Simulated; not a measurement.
# P: energy landscapes, part 2 of 2

This session takes P and sets out to slide the crystal rigidly across a (0 -1 0) plane.

DFT PBEsol, scalar-relativistic, plane waves, PAW. Earlier steps stand in the parts before.

## Step 14: At f = 0.200

File input.yaml:

```yaml
crystal:
  lattice:
    - [-3.3174145446, 0.0, 0.0]
    - [0.0, 0.0, -4.1971724467]
    - [-0.6634829089, -10.2907124513, 0.0]
  atoms:
    - { symbol: P, position: [-0.1710565015, 0.0728740689, 0.8552825074] }
    - { symbol: P, position: [0.4289434985, 0.0728740689, 0.3552825074] }
    - { symbol: P, position: [0.9289434985, 0.4271259311, 0.3552825074] }
    - { symbol: P, position: [0.3289434985, 0.4271259311, 0.8552825074] }
    - { symbol: P, position: [-0.1289434985, 0.9271259311, 0.6447174926] }
    - { symbol: P, position: [0.4710565015, 0.9271259311, 0.1447174926] }
    - { symbol: P, position: [0.9710565015, 0.5728740689, 0.1447174926] }
    - { symbol: P, position: [0.3710565015, 0.5728740689, 0.6447174926] }
basis:
  ecutwfc: 420
kpoints:
  mp_grid: { grid: [14, 11, 5] }
hamiltonian:
  xc: pbesol
scf:
  occupations: { method: gaussian, width: 0.15 }
output:
  forces: true
  stress: true
  eigenvalues: true
```

Command:

```
$ dft run input.yaml --threads 2 --pin off --max-ram 5120MiB --backend cpu --events-out ev --progress --plain --runs-dir out
```

What it wrote, cut to the lines that bear on the results:

```text
Warning: RAYON_NUM_THREADS=2 ignored (pool sized by the plan → 2); use --threads N
[...]
Pseudopotentials: kind: paw
Pseudopotential: P, paw, valence charge 5, recommended cutoff 420 eV (normal), P.paw
Functional definition: PBEsol
[...]
Crystal: 8 atoms, lattice volume = 143.285 Å³
Basis set: ecut = 420 eV, 2793 PW (Γ), exchange–correlation on 48×60×144 points (8 copies of the dense FFT grid, shifted against one another)
[...]
  atom   5  P     -0.03709524     0.06027097     0.01438666
  atom   6  P      0.01518731    -0.01489361    -0.05023341
  atom   7  P      0.01518731    -0.01489361     0.05023341
  atom   8  P     -0.03709524     0.06027097    -0.01438666
[...]
--- Stress (GPa, compression-positive) ---
       -0.315485      -0.798353       0.000000
       -0.798353       1.134782       0.000000
        0.000000       0.000000      -0.216678
  P = ⅓ Tr σ = 0.2009 GPa (2.009 kbar)
--- Band table (eV; the first three rows and the last of 216) ---
[... band rows left out ...]
[...]
```

Run time: 33 s. Hardware: 2 threads of Intel Xeon at 2.70GHz, shared host; peak memory 0.86 GiB.

## Step 15: f = 0.400

File input.yaml:

```yaml
crystal:
  lattice:
    - [-3.3174145446, 0.0, 0.0]
    - [0.0, 0.0, -4.1971724467]
    - [-1.3269658178, -10.2907124513, 0.0]
  atoms:
    - { symbol: P, position: [-0.342113003, 0.0728740689, 0.8552825074] }
    - { symbol: P, position: [0.357886997, 0.0728740689, 0.3552825074] }
    - { symbol: P, position: [0.857886997, 0.4271259311, 0.3552825074] }
    - { symbol: P, position: [0.157886997, 0.4271259311, 0.8552825074] }
    - { symbol: P, position: [-0.257886997, 0.9271259311, 0.6447174926] }
    - { symbol: P, position: [0.442113003, 0.9271259311, 0.1447174926] }
    - { symbol: P, position: [0.942113003, 0.5728740689, 0.1447174926] }
    - { symbol: P, position: [0.242113003, 0.5728740689, 0.6447174926] }
basis:
  ecutwfc: 420
kpoints:
  mp_grid: { grid: [14, 11, 5] }
hamiltonian:
  xc: pbesol
scf:
  occupations: { method: gaussian, width: 0.15 }
output:
  forces: true
  stress: true
  eigenvalues: true
```

Command:

```
$ dft run input.yaml --threads 2 --pin off --max-ram 5120MiB --backend cpu --events-out ev --progress --plain --runs-dir out
```

What it wrote, cut to the lines that bear on the results:

```text
Warning: RAYON_NUM_THREADS=2 ignored (pool sized by the plan → 2); use --threads N
[...]
Pseudopotentials: kind: paw
Pseudopotential: P, paw, valence charge 5, recommended cutoff 420 eV (normal), P.paw
Functional definition: PBEsol
[...]
Crystal: 8 atoms, lattice volume = 143.285 Å³
Basis set: ecut = 420 eV, 2805 PW (Γ), exchange–correlation on 48×60×144 points (8 copies of the dense FFT grid, shifted against one another)
[...]
  atom   5  P     -0.02283731     0.17712818     0.04068214
  atom   6  P     -0.00436726     0.02133361    -0.13265296
  atom   7  P     -0.00436726     0.02133361     0.13265296
  atom   8  P     -0.02283731     0.17712818    -0.04068214
[...]
--- Stress (GPa, compression-positive) ---
       -0.495660      -0.406410       0.000000
       -0.406410       2.892876       0.000000
        0.000000       0.000000      -0.856269
  P = ⅓ Tr σ = 0.5136 GPa (5.136 kbar)
--- Band table (eV; the first three rows and the last of 216) ---
[... band rows left out ...]
[...]
```

Run time: 45 s. Hardware: 2 threads of Intel Xeon at 2.70GHz, shared host; peak memory 0.86 GiB.

## Step 16: Changing settings: preconditioner ldos

Changes to input.yaml since step 15:

```diff
@@ -22,5 +22,6 @@
   occupations: { method: gaussian, width: 0.15 }
+  mixing: { preconditioner: ldos }
 output:
   forces: true
+  eigenvalues: true
   stress: true
-  eigenvalues: true
```

Command:

```
$ dft run input.yaml --threads 2 --pin off --max-ram 5120MiB --backend cpu --events-out ev --progress --plain --runs-dir out
```

What it wrote, cut to the lines that bear on the results:

```text
Warning: RAYON_NUM_THREADS=2 ignored (pool sized by the plan → 2); use --threads N
[...]
Pseudopotentials: kind: paw
Pseudopotential: P, paw, valence charge 5, recommended cutoff 420 eV (normal), P.paw
Functional definition: PBEsol
[...]
Crystal: 8 atoms, lattice volume = 143.285 Å³
Basis set: ecut = 420 eV, 2805 PW (Γ), exchange–correlation on 48×60×144 points (8 copies of the dense FFT grid, shifted against one another)
[...]
  atom   5  P     -0.02283773     0.17711915     0.04067197
  atom   6  P     -0.00436582     0.02132648    -0.13266117
  atom   7  P     -0.00436582     0.02132648     0.13266117
  atom   8  P     -0.02283773     0.17711915    -0.04067197
[...]
--- Stress (GPa, compression-positive) ---
       -0.495799      -0.406425       0.000000
       -0.406425       2.892763       0.000000
        0.000000       0.000000      -0.856323
  P = ⅓ Tr σ = 0.5135 GPa (5.135 kbar)
--- Band table (eV; the first three rows and the last of 216) ---
[... band rows left out ...]
[...]
```

Run time: 52 s. Hardware: 2 threads of Intel Xeon at 2.70GHz, shared host; peak memory 0.85 GiB.

| run | ending | energy change | pressure (GPa) | gap (eV) | force (eV/Å) | cycles | time |
| --- | --- | --- | --- | --- | --- | --- | --- |
| step 15 | converged | 0 | 0.5 | 0.00 | 0.18 | 7 | 45 s |
| variant | converged | 0.0 meV/atom | 0.5 | 0.00 | 0.18 | 8 | 52 s |

The changed mixing doesn't alter the result here (within 0.5 meV/atom). Cost: 8 SCF cycles against 7.

## Step 17: f = 0.100

File input.yaml:

```yaml
crystal:
  lattice:
    - [-3.3174145446, 0.0, 0.0]
    - [0.0, 0.0, -4.1971724467]
    - [-0.3317414545, -10.2907124513, 0.0]
  atoms:
    - { symbol: P, position: [-0.0855282507, 0.0728740689, 0.8552825074] }
    - { symbol: P, position: [0.4644717493, 0.0728740689, 0.3552825074] }
    - { symbol: P, position: [0.9644717493, 0.4271259311, 0.3552825074] }
    - { symbol: P, position: [0.4144717493, 0.4271259311, 0.8552825074] }
    - { symbol: P, position: [-0.0644717493, 0.9271259311, 0.6447174926] }
    - { symbol: P, position: [0.4855282507, 0.9271259311, 0.1447174926] }
    - { symbol: P, position: [0.9855282507, 0.5728740689, 0.1447174926] }
    - { symbol: P, position: [0.4355282507, 0.5728740689, 0.6447174926] }
basis:
  ecutwfc: 420
kpoints:
  mp_grid: { grid: [14, 11, 5] }
hamiltonian:
  xc: pbesol
scf:
  occupations: { method: gaussian, width: 0.15 }
output:
  forces: true
  stress: true
  eigenvalues: true
  write_density: true
  write_potential: true
  elf: true
  volumetric_format: npy
```

Command:

```
$ dft run input.yaml --threads 2 --pin off --max-ram 5120MiB --backend cpu --events-out ev --progress --plain --runs-dir out
```

What it wrote, cut to the lines that bear on the results:

```text
[...]
SCF converged after 7 iterations
Free energy (F): -5920.278904 eV
[...]
E sigma→0 (E₀):  -5920.277043 eV
Entropy (-TS):   -0.003724 eV (-0.465 meV/atom)
Fermi energy:    8.280371 eV
[...]
--- Forces (eV/Å), atoms counted from 1 ---
  atom   1  P     -0.01585548     0.01008506     0.01331531
  atom   2  P      0.02305632    -0.01278729    -0.00434845
  atom   3  P      0.02305632    -0.01278729     0.00434845
[...]
  atom   6  P      0.01585548    -0.01008506    -0.01331531
  atom   7  P      0.01585548    -0.01008506     0.01331531
  atom   8  P     -0.02305632     0.01278729    -0.00434845
[...]
--- Stress (GPa, compression-positive) ---
       -0.100768      -0.535665       0.000000
       -0.535665       0.298780       0.000000
        0.000000       0.000000      -0.035540
  P = ⅓ Tr σ = 0.0542 GPa (0.542 kbar)
--- Band table (eV; the first three rows and the last of 216) ---
[... band rows left out ...]
[...]
```

Wall time 48 s (2 threads of Intel Xeon at 2.70GHz, shared host); peak memory 0.84 GiB.

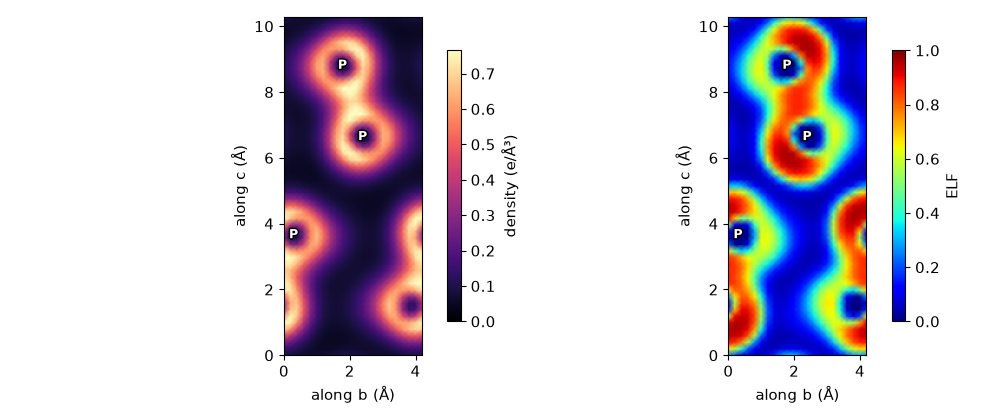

Density (left) and ELF (right) in a lattice plane of the grid's cell (edges 4.20 and 10.30 Å, at 0.436 of the third edge), which holds P. Only atoms in the plane are labelled. Both are smooth fields of the valence electrons: close to the nuclei they are not physical.

Maxima of ELF outside the ion cores: 0.97 beside P, off the lines to its neighbours, 0.9 Å from P; 0.89 on the P–P line, 0.9 Å from P.

## Step 18: Point f = 0.300

File input.yaml:

```yaml
crystal:
  lattice:
    - [-3.3174145446, 0.0, 0.0]
    - [0.0, 0.0, -4.1971724467]
    - [-0.9952243634, -10.2907124513, 0.0]
  atoms:
    - { symbol: P, position: [-0.2565847522, 0.0728740689, 0.8552825074] }
    - { symbol: P, position: [0.3934152478, 0.0728740689, 0.3552825074] }
    - { symbol: P, position: [0.8934152478, 0.4271259311, 0.3552825074] }
    - { symbol: P, position: [0.2434152478, 0.4271259311, 0.8552825074] }
    - { symbol: P, position: [-0.1934152478, 0.9271259311, 0.6447174926] }
    - { symbol: P, position: [0.4565847522, 0.9271259311, 0.1447174926] }
    - { symbol: P, position: [0.9565847522, 0.5728740689, 0.1447174926] }
    - { symbol: P, position: [0.3065847522, 0.5728740689, 0.6447174926] }
basis:
  ecutwfc: 420
kpoints:
  mp_grid: { grid: [14, 11, 5] }
hamiltonian:
  xc: pbesol
scf:
  occupations: { method: gaussian, width: 0.15 }
output:
  forces: true
  stress: true
  eigenvalues: true
```

Command:

```
$ dft run input.yaml --threads 2 --pin off --max-ram 5120MiB --backend cpu --events-out ev --progress --plain --runs-dir out
```

What it wrote, cut to the lines that bear on the results:

```text
Warning: RAYON_NUM_THREADS=2 ignored (pool sized by the plan → 2); use --threads N
[...]
Pseudopotentials: kind: paw
Pseudopotential: P, paw, valence charge 5, recommended cutoff 420 eV (normal), P.paw
Functional definition: PBEsol
[...]
Crystal: 8 atoms, lattice volume = 143.285 Å³
Basis set: ecut = 420 eV, 2783 PW (Γ), exchange–correlation on 48×60×144 points (8 copies of the dense FFT grid, shifted against one another)
[...]
  atom   5  P     -0.03695140     0.12279105     0.02832391
  atom   6  P      0.00268032    -0.00267994    -0.09586558
  atom   7  P      0.00268032    -0.00267994     0.09586558
  atom   8  P     -0.03695140     0.12279105    -0.02832391
[...]
--- Stress (GPa, compression-positive) ---
       -0.461486      -0.719011       0.000000
       -0.719011       2.122194       0.000000
        0.000000       0.000000      -0.531351
  P = ⅓ Tr σ = 0.3765 GPa (3.765 kbar)
--- Band table (eV; the first three rows and the last of 216) ---
[... band rows left out ...]
[...]
```

It took 28 s on 2 threads of Intel Xeon at 2.70GHz, shared host; peak memory 0.86 GiB.

## Step 19: Changing settings: symmetry.detect false, chi_scale 0.1

Changes to input.yaml since step 18:

```diff
@@ -14,2 +14,3 @@
     - { symbol: P, position: [0.3065847522, 0.5728740689, 0.6447174926] }
+  symmetry: { detect: false }
 basis:
@@ -22,5 +23,6 @@
   occupations: { method: gaussian, width: 0.15 }
+  initial_density: { chi_scale: 0.1 }
 output:
   forces: true
+  eigenvalues: true
   stress: true
-  eigenvalues: true
```

Command:

```
$ dft run input.yaml --threads 2 --pin off --max-ram 5120MiB --backend cpu --events-out ev --progress --plain --runs-dir out
```

What it wrote, cut to the lines that bear on the results:

```text
Warning: RAYON_NUM_THREADS=2 ignored (pool sized by the plan → 2); use --threads N
[...]
Pseudopotentials: kind: paw
Pseudopotential: P, paw, valence charge 5, recommended cutoff 420 eV (normal), P.paw
Functional definition: PBEsol
[...]
Crystal: 8 atoms, lattice volume = 143.285 Å³
Basis set: ecut = 420 eV, 2783 PW (Γ), exchange–correlation on 48×60×144 points (8 copies of the dense FFT grid, shifted against one another)
[...]
  atom   5  P     -0.03695184     0.12278936     0.02831453
  atom   6  P      0.00268147    -0.00267588    -0.09588496
  atom   7  P      0.00268134    -0.00267575     0.09588414
  atom   8  P     -0.03695203     0.12278957    -0.02831622
[...]
--- Stress (GPa, compression-positive) ---
       -0.461482      -0.719022      -0.000000
       -0.719022       2.122200       0.000002
       -0.000000       0.000002      -0.531372
  P = ⅓ Tr σ = 0.3764 GPa (3.764 kbar)
--- Band table (eV; the first three rows and the last of 386) ---
[... band rows left out ...]
[...]
```

Run time: 72 s. Hardware: 2 threads of Intel Xeon at 2.70GHz, shared host; peak memory 1.3 GiB.

| run | ending | energy change | pressure (GPa) | gap (eV) | force (eV/Å) | cycles | time |
| --- | --- | --- | --- | --- | --- | --- | --- |
| step 18 | converged | 0 | 0.4 | 0.00 | 0.13 | 7 | 28 s |
| variant | converged | 0.0 meV/atom | 0.4 | 0.00 | 0.13 | 8 | 72 s |

The changed use of symmetry and start doesn't alter the result here (within 0.5 meV/atom). Cost: 8 SCF cycles against 7, 72 s against 28 s.

## Step 20: At f = 0.500

File input.yaml:

```yaml
crystal:
  lattice:
    - [-3.3174145446, 0.0, 0.0]
    - [0.0, 0.0, -4.1971724467]
    - [-1.6587072723, -10.2907124513, 0.0]
  atoms:
    - { symbol: P, position: [-0.4276412537, 0.0728740689, 0.8552825074] }
    - { symbol: P, position: [0.3223587463, 0.0728740689, 0.3552825074] }
    - { symbol: P, position: [0.8223587463, 0.4271259311, 0.3552825074] }
    - { symbol: P, position: [0.0723587463, 0.4271259311, 0.8552825074] }
    - { symbol: P, position: [-0.3223587463, 0.9271259311, 0.6447174926] }
    - { symbol: P, position: [0.4276412537, 0.9271259311, 0.1447174926] }
    - { symbol: P, position: [0.9276412537, 0.5728740689, 0.1447174926] }
    - { symbol: P, position: [0.1776412537, 0.5728740689, 0.6447174926] }
basis:
  ecutwfc: 420
kpoints:
  mp_grid: { grid: [14, 11, 5] }
hamiltonian:
  xc: pbesol
scf:
  occupations: { method: gaussian, width: 0.15 }
output:
  forces: true
  stress: true
  eigenvalues: true
```

Command:

```
$ dft run input.yaml --threads 2 --pin off --max-ram 5120MiB --backend cpu --events-out ev --progress --plain --runs-dir out
```

What it wrote, cut to the lines that bear on the results:

```text
[...]
SCF converged after 7 iterations
Free energy (F): -5920.182005 eV
[...]
E sigma→0 (E₀):  -5920.179662 eV
Entropy (-TS):   -0.004685 eV (-0.586 meV/atom)
Fermi energy:    8.357475 eV
[...]
--- Forces (eV/Å), atoms counted from 1 ---
  atom   1  P     -0.00002554    -0.03412011     0.14651106
  atom   2  P      0.00005427    -0.19930023    -0.04570469
  atom   3  P      0.00005427    -0.19930023     0.04570469
[...]
  atom   6  P      0.00002554     0.03412011    -0.14651106
  atom   7  P      0.00002554     0.03412011     0.14651106
  atom   8  P     -0.00005427     0.19930023    -0.04570469
[...]
--- Stress (GPa, compression-positive) ---
       -0.493949       0.004334       0.000000
        0.004334       3.188796       0.000000
        0.000000       0.000000      -1.001065
  P = ⅓ Tr σ = 0.5646 GPa (5.646 kbar)
--- Band table (eV; the first three rows and the last of 216) ---
[... band rows left out ...]
[...]
```

Run time: 30 s. Hardware: 2 threads of Intel Xeon at 2.70GHz, shared host; peak memory 0.86 GiB.

## Step 21: Changed: mp_grid.grid [11, 9, 4], occupations.method cold, occupations.width 0.2

Changes to input.yaml since step 20:

```diff
@@ -17,3 +17,3 @@
 kpoints:
-  mp_grid: { grid: [14, 11, 5] }
+  mp_grid: { grid: [11, 9, 4] }
 hamiltonian:
@@ -21,6 +21,6 @@
 scf:
-  occupations: { method: gaussian, width: 0.15 }
+  occupations: { method: cold, width: 0.2 }
 output:
   forces: true
+  eigenvalues: true
   stress: true
-  eigenvalues: true
```

Command:

```
$ dft run input.yaml --threads 2 --pin off --max-ram 5120MiB --backend cpu --events-out ev --progress --plain --runs-dir out
```

What it wrote, cut to the lines that bear on the results:

```text
Warning: crystal.symmetry: narrowed to the stabiliser of the k-point mesh — unitary ops 8 → 4; excluded 4 operations that carry a point of the 11×9×4 mesh (shift [0, 0, 0]) off the mesh (the run samples exactly the mesh kpoints.mp_grid names, as under crystal.symmetry.detect: false, and [...]
Warning: RAYON_NUM_THREADS=2 ignored (pool sized by the plan → 2); use --threads N
[...]
Pseudopotentials: kind: paw
Pseudopotential: P, paw, valence charge 5, recommended cutoff 420 eV (normal), P.paw
Functional definition: PBEsol
[...]
Crystal: 8 atoms, lattice volume = 143.285 Å³
[...]
  atom   2  P     -0.00009775    -0.19620456    -0.04367114
  atom   3  P     -0.00009775    -0.19620456     0.04367114
  atom   4  P      0.00061058    -0.03173767    -0.14666231
  atom   5  P      0.00009775     0.19620456     0.04367114
  atom   6  P     -0.00061058     0.03173767    -0.14666231
  atom   7  P     -0.00061058     0.03173767     0.14666231
  atom   8  P      0.00009775     0.19620456    -0.04367114
[...]
--- Stress (GPa, compression-positive) ---
       -0.495016      -0.015721       0.000000
       -0.015721       3.105335       0.000000
        0.000000       0.000000      -0.930314
  P = ⅓ Tr σ = 0.5600 GPa (5.600 kbar)
--- Band table (eV; the first three rows and the last of 115) ---
[... band rows left out ...]
[...]
```

It took 14 s on 2 threads of Intel Xeon at 2.70GHz, shared host; peak memory 0.63 GiB.

| run | ending | energy change | pressure (GPa) | gap (eV) | force (eV/Å) | cycles | time |
| --- | --- | --- | --- | --- | --- | --- | --- |
| step 20 | converged | 0 | 0.6 | 0.00 | 0.20 | 7 | 30 s |
| variant | converged | -0.2 meV/atom (σ→0) | 0.6 | 0.00 | 0.20 | 7 | 14 s |

Changing the k-point mesh and smearing leaves the energy as it was (-0.2 meV/atom). Cost: 14 s against 30 s.

## Step 22: All points together

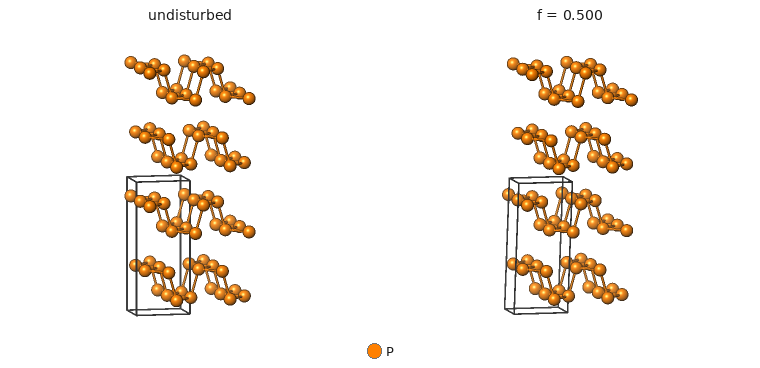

The undisturbed cell and the costliest point of the scan, at one scale, with neighbouring cells.

Collected from the runs (energy zero: the undisturbed cell):

| f | γ (mJ/m²) | shear traction (GPa) |
| --- | --- | --- |
| 0.000 | 0 | 0.0 |
| 0.100 | 17 | 0.9 |
| 0.200 | 56 | 1.3 |
| 0.300 | 95 | 1.0 |
| 0.400 | 120 | 0.5 |
| 0.500 | 128 | 0.0 |

Not run, since symmetry makes them alike: 0.600 repeats 0.400, 0.800 repeats 0.200, 0.700 repeats 0.300, 0.900 repeats 0.100. Energy, pressure and gap are the same there.

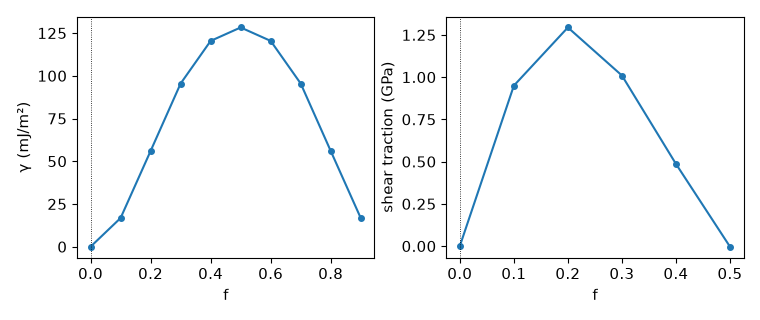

γ and shear traction along the scan; points alike by symmetry are filled in.

## Step 23: Outcome

What follows sums up all 2 parts.

```
                                                                                                   quantity                                             value
                                                highest fault energy sampled (stacking-fault curve, step 3)                            108 mJ/m² at f = 0.333
                                              largest shear traction sampled (stacking-fault curve, step 3)                                           1.1 GPa
                                             highest fault energy sampled (sliding across a plane, step 13)                            128 mJ/m² at f = 0.500
                                           largest shear traction sampled (sliding across a plane, step 13)                                           1.3 GPa
                                                                   step 6, run with xc pbe (against step 5)  converged; the pressure goes from 0.4 to 3.6 GPa
                                                   step 8, run with mp_grid.grid [7, 6, 2] (against step 7)                                     -1.0 meV/atom
                                                    step 16, run with preconditioner ldos (against step 15)                                      0.0 meV/atom
                                   step 19, run with symmetry.detect false, chi_scale 0.1 (against step 18)                                      0.0 meV/atom
step 21, run with mp_grid.grid [11, 9, 4], occupations.method cold, occupations.width 0.2 (against step 20)                                     -0.2 meV/atom
```

In words: Stacking-fault curve, step 3: of the points run, the one at f = 0.333 is highest, 108 mJ/m². The values are for rigid blocks: relaxation normal to the plane would bring them down. Sliding across a plane, step 13: of the points run, the one at f = 0.500 is highest, 128 mJ/m².
